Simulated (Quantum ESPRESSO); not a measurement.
# Bands of Mg₂Si along high-symmetry lines

Mg₂Si, cubic, space group Fm3̄m (No. 225), a = 6.350 Å. These bands were calculated in Quantum ESPRESSO with the PBE functional (a plane-wave cutoff of 1034 eV). Dots are the computed points. Zero is the top of the valence band.

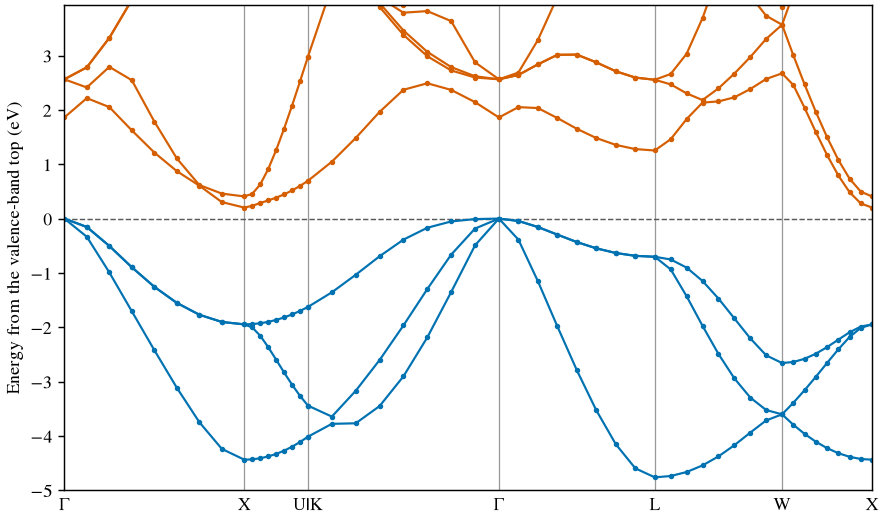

Along this path the valence-band top lies at Γ and the conduction-band bottom at X. The gap between them is 0.20 eV and indirect; the smallest vertical gap is 1.86 eV, at Γ. The top valence bands (3 of them) reach down to −4.8 eV. Gaps from PBE tend to fall short of measured ones, often by a third or more.

| point | highest filled (eV) | lowest empty (eV) | difference (eV) |
| --- | --- | --- | --- |
| Γ | 0.00 | 1.86 | 1.86 |
| X | −1.95 | 0.20 | 2.15 |
| U | −1.63 | 0.70 | 2.32 |
| K | −1.63 | 0.70 | 2.32 |
| L | −0.70 | 1.25 | 1.96 |
| W | −2.66 | 2.67 | 5.33 |

Wall times in the study that this comes from, which may hold more runs than are used here (Quantum ESPRESSO's pw.x, PBE, Mg2Si, 3 atoms, cutoff 76 Ry), all on 4 MPI ranks of Arm Neoverse V1, shared host:

| run | k-mesh | wall time |
| --- | --- | --- |
| SCF | 6×6×6 | 6.9 s |
| bands at fixed density | – | 6.2 s |

Each time is that of one step. Some steps read the files of earlier runs, which need not all be listed here.

[This study's Quantum ESPRESSO runs used version 7.5.]
